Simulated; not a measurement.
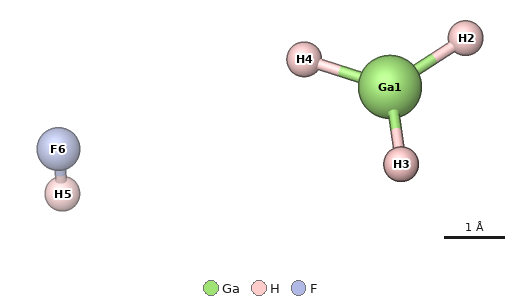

*The starting structure (ball-and-stick view, seen at a tilt; atoms are numbered from 1 in the order of the input). Sticks mark near contacts.*

Bond lengths as drawn: F–H 0.93 Å and Ga–H 1.56 to 1.57 Å.

Geometry relaxation, with input and output: GaH₄F

- system: GaH₄F
- method: RKS PBE0-D4/def2-SVP

The input holds or restrains some coordinates. Figures and captions count atoms from 1; the log counts them from 0 in places.

## The program's output
```
Functional definition: PBE0
  name "PBE0"
  cite "Adamo & Barone, J. Chem. Phys. 110, 6158 (1999) doi:10.1063/1.478522"
  cite "Perdew, Burke & Ernzerhof, Phys. Rev. Lett. 77, 3865 (1996) doi:10.1103/PhysRevLett.77.3865"
  parent pbe
  parameter a = 0.25
  parameter kappa = 0.804
  parameter beta = 0.06672455060314922
  exchange = (1 - a)*pbe_x(kappa = kappa, mu = beta*pi^2/3) + a*exact_x
  correlation = pbe_c(beta = beta)
699 factors; integrals over basis functions are off by at most 3.6e-4 eV
mean field evaluation 1: about -55138.5818 eV, gradient 3.4e1 eV
mean field evaluation 2: about -55138.1667 eV, gradient 4.1e1 eV
mean field evaluation 4: about -55140.3251 eV, gradient 1.3e-1 eV
mean field evaluation 8: about -55140.3274 eV, gradient 1.0e-3 eV
mean field -55140.32736640 eV, -2026.3696552588 hartree, gradient 2.0e-5 eV, S^2 0.000000; 0 other end points of the search recorded, 0 dependent functions left out
the calculation of the forces begins
reference -55140.32739771 eV, -2026.3696564097 hartree; 22, 22 occupied and 44, 44 virtual orbitals, 699 factors
relax step   1: F+E_penalty+E_count = -55140.35568228 eV  Δ(F+E_penalty+E_count) = +0.000e0 eV  max|allowed force component| = 5.328e-2 eV/Å  Δτ_max = 0.0000 Å  (21 SCF iters, accepted)
  distance Ga 0 - F 5 held at 6.212945 Å   reaction = -1.9904e-2 eV/Å
  distance H 1 - H 4 held at 7.713746 Å   reaction = -1.4672e-2 eV/Å
  distance Ga 0 - H 1 held at 1.567995 Å   reaction = -1.7725e-2 eV/Å
  distance H 4 - F 5 held at 0.932442 Å   reaction = +7.1457e-1 eV/Å
these checks for a lower state are left out or cut short: starts, cluster_reference, orbital_swaps, neighbouring_geometries, increment
699 factors; integrals over basis functions are off by at most 3.6e-4 eV
mean field evaluation 16: about -55140.3277 eV, gradient 1.3e-4 eV
mean field -55140.32774395 eV, -2026.3696691336 hartree, gradient 1.1e-5 eV, S^2 0.000000; 0 other end points of the search recorded, 0 dependent functions left out
the calculation of the forces begins
reference -55140.32777527 eV, -2026.3696702846 hartree; 22, 22 occupied and 44, 44 virtual orbitals, 699 factors
relax step   2: F+E_penalty+E_count = -55140.35605175 eV  Δ(F+E_penalty+E_count) = -3.695e-4 eV  max|allowed force component| = 1.467e-2 eV/Å  Δτ_max = 0.0069 Å  (20 SCF iters, accepted)
  distance Ga 0 - F 5 held at 6.212945 Å   reaction = -8.6531e-3 eV/Å
  distance H 1 - H 4 held at 7.713746 Å   reaction = -1.8511e-3 eV/Å
  distance Ga 0 - H 1 held at 1.567995 Å   reaction = -4.5619e-2 eV/Å
  distance H 4 - F 5 held at 0.932442 Å   reaction = +7.1384e-1 eV/Å
699 factors; integrals over basis functions are off by at most 3.6e-4 eV
mean field -55140.32774395 eV, -2026.3696691336 hartree, gradient 1.1e-5 eV, S^2 0.000000; 1 other end points of the search recorded, 0 dependent functions left out
the calculation of the forces begins
reference -55140.32777527 eV, -2026.3696702846 hartree; 22, 22 occupied and 44, 44 virtual orbitals, 699 factors
Total energy: -55140.35608307 eV, -2026.3707105771 hartree
Atom 0 at     1.170502    -1.773729    -0.005814 Å, force    -0.039750    -0.010722     0.003957 eV/Å
Atom 1 at     2.706663    -2.033396     0.171359 Å, force     0.049951    -0.006805    -0.000031 eV/Å
Atom 2 at     0.342701    -2.646164    -1.016822 Å, force    -0.001366     0.001857    -0.007540 eV/Å
Atom 3 at     0.461811    -0.650084     0.828536 Å, force    -0.007976     0.014673     0.003991 eV/Å
Atom 4 at    -2.348571     3.764551    -0.403348 Å, force     0.009990    -0.325783     0.635766 eV/Å
Atom 5 at    -2.333206     3.338821     0.426089 Å, force    -0.010849     0.326781    -0.636143 eV/Å
Dipole moment:    -0.011092     0.186766    -0.341539 e Å
```

## Trajectory as extended XYZ (Å, eV, eV/Å), 2 frames, from step=1 to step=2
```
6
Properties=species:S:1:pos:R:3:forces:R:3 step=1 energy=-55140.35568
Ga    1.1689   -1.7753    0.0007    0.0216  -0.0154  -0.0452
H     2.7064   -2.0330    0.1689    0.0496  -0.0104   0.0170
H     0.3473   -2.6428   -1.0153   -0.0318  -0.0284  -0.0227
H     0.4633   -0.6499    0.8263   -0.0385   0.0533   0.0512
H    -2.3507    3.7634   -0.4050    0.0101  -0.3258   0.6356
F    -2.3353    3.3376    0.4244   -0.0109   0.3267  -0.6360
6
Properties=species:S:1:pos:R:3:forces:R:3 step=2 energy=-55140.35605
Ga    1.1705   -1.7737   -0.0058   -0.0398  -0.0107   0.0040
H     2.7067   -2.0334    0.1714    0.0500  -0.0068   0.0000
H     0.3427   -2.6462   -1.0168   -0.0014   0.0019  -0.0075
H     0.4618   -0.6501    0.8285   -0.0080   0.0147   0.0040
H    -2.3486    3.7646   -0.4033    0.0100  -0.3258   0.6358
F    -2.3332    3.3388    0.4261   -0.0108   0.3268  -0.6361
```

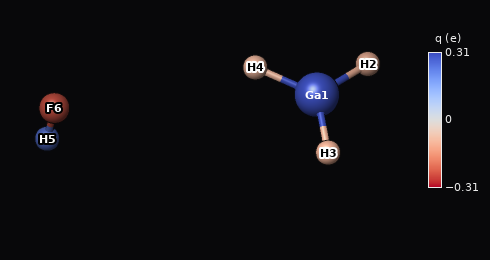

*Mulliken charges, as the colour of each atom (ball-and-stick view, seen at a tilt; atoms are numbered from 1 in the order of the input).*

By element: Ga +0.30, H −0.10 to +0.24 and F −0.24 e.

This output came from the following input.

## Input
```yaml
crystal:
  periodic: [false, false, false]
  atoms:
    - {symbol: Ga, position_ang: [1.168900, -1.775300, 0.000700]}
    - {symbol: H, position_ang: [2.706400, -2.033000, 0.168900]}
    - {symbol: H, position_ang: [0.347300, -2.642800, -1.015300]}
    - {symbol: H, position_ang: [0.463300, -0.649900, 0.826300]}
    - {symbol: H, position_ang: [-2.350700, 3.763400, -0.405000]}
    - {symbol: F, position_ang: [-2.335300, 3.337600, 0.424400]}
basis:
  gaussian: {orbitals: def2-SVP}
hamiltonian: {xc: pbe0, dispersion: d4}
relax: {f_tol: 0.04, max_steps: 150, escape_saddle: false, constraints: [{distance: [0, 5]}, {distance: [1, 4]}, {distance: [0, 1]}, {distance: [4, 5]}]}
```

Launched with:
```bash
dft run in.yaml --threads 2 --pin off --events-out ev --progress --plain --max-ram 4352MiB
```

## Results in brief

- outcome: converged under the restraints of the input
- total energy: −55140.3561 eV
- mean-field energy: −55140.3278 eV
- dispersion energy: −0.0283 eV
- SCF solution under orbital rotations: stable
- largest force (length of the vector) at the end, held atoms and coordinates included: 0.715 eV/Å
- dipole moment: 1.87 D
- hardware: 2 threads of Arm Neoverse N1, 23 GiB of memory available, shared host
- wall time: 3.8 s (CPU time 6.9 s)
- peak memory: 0.12 GiB
